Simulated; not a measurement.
This input was run:

```
crystal:
  lattice:
    - [4.712638581, -2.058166429, 0.0009875427]
    - [4.712638581, 2.058166429, 0.0009875427]
    - [-1.8041034437, 0.0, 5.5377294347]
  atoms:
    - { symbol: Li, position: [0.3258764433, 0.3294872296, 0.4139899422] }
    - { symbol: Li, position: [0.3294872296, 0.3258764433, 0.9139899422] }
    - { symbol: Li, position: [0.6741235567, 0.6705127704, 0.5860100578] }
    - { symbol: Li, position: [0.6705127704, 0.6741235567, 0.0860100578] }
    - { symbol: Ti, position: [0.9521646595, 0.0478353405, 0.75] }
    - { symbol: Ti, position: [0.0478353405, 0.9521646595, 0.25] }
    - { symbol: O, position: [0.5136637987, 0.4863362013, 0.75] }
    - { symbol: O, position: [0.4863362013, 0.5136637987, 0.25] }
    - { symbol: O, position: [0.8514206922, 0.8521421947, 0.4257513308] }
    - { symbol: O, position: [0.8521421947, 0.8514206922, 0.9257513308] }
    - { symbol: O, position: [0.1485793078, 0.1478578053, 0.5742486692] }
    - { symbol: O, position: [0.1478578053, 0.1485793078, 0.0742486692] }
basis:
  ecutwfc: 420
kpoints:
  mp_grid: { grid: [6, 6, 4] }
  band_path:
    path:
      - [[0.0, 0.0, 0.0], [-0.30273775, 0.30273775, 0.0]]
      - [[-0.69726225, -0.30273775, 0.0], [-0.5, -0.5, 0.0], [0.0, 0.0, 0.0], [-0.5, -0.5, 0.5], [-0.72368184, -0.27631816, 0.5]]
      - [[-0.27631816, 0.27631816, 0.5], [0.0, 0.0, 0.5], [0.0, 0.0, 0.0]]
      - [[-0.5, 0.0, 0.5], [0.0, 0.0, 0.0], [-0.5, 0.0, 0.0]]
    npoints: 10
hamiltonian:
  xc: pbe
scf:
  occupations: { method: gaussian, width: 0.02 }
  n_extra_bands: 30
output:
  forces: true
  stress: true
  eigenvalues: true
  populations: true
  dos: { projected: true, de: 0.02, nscf_kmesh: { grid: [9, 9, 6] } }
  bader: false
  write_density: true
  write_potential: true
  elf: true
  volumetric_format: npy
```

Command:
```bash
dft run input.yaml --threads 1 --pin off --max-ram 2560MiB --backend cpu --events-out ev --progress --plain --runs-dir out
```

What does the calculation give for the electronic structure? The path is Γ–C|C2–Y2–Γ–M2–D|D2–A–Γ|L2–Γ–V2.

The material is gapped. The gap along this path is 2.79 eV and indirect, from the valence-band top between Γ and C to the conduction-band bottom at Y2; the smallest direct gap is 2.88 eV, at Y2. The top valence band spans 0.7 eV and the lowest conduction band 1.0 eV. The direct gaps are 4.23 eV at M2, 3.15 eV at V2 and 3.05 eV at Γ.

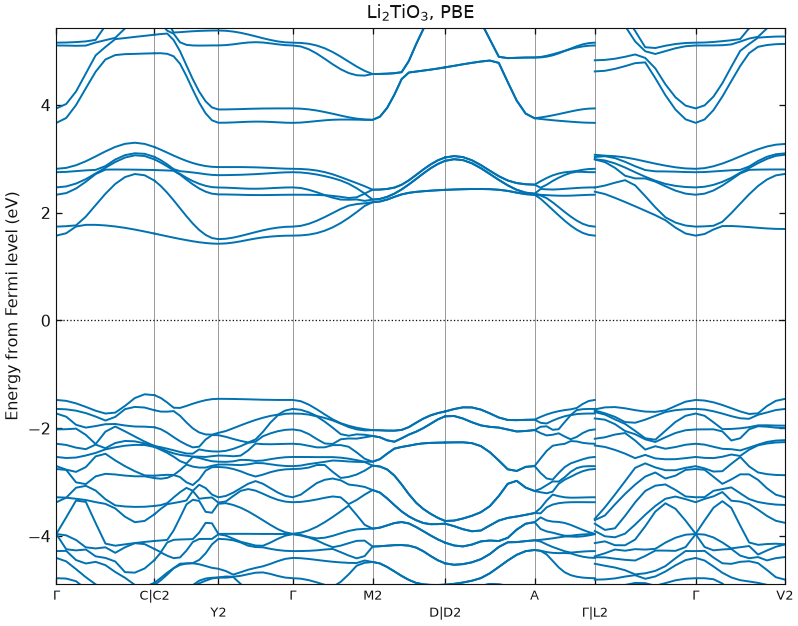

Band structure. Energies are counted from the Fermi level.

Timing: a run of the PBE single point behind this (12 atoms in its input) took 85 s of wall time on one thread of Arm Neoverse V1, with a peak memory of 0.76 GiB. The host was shared, so the time is rough. The program was a development build.
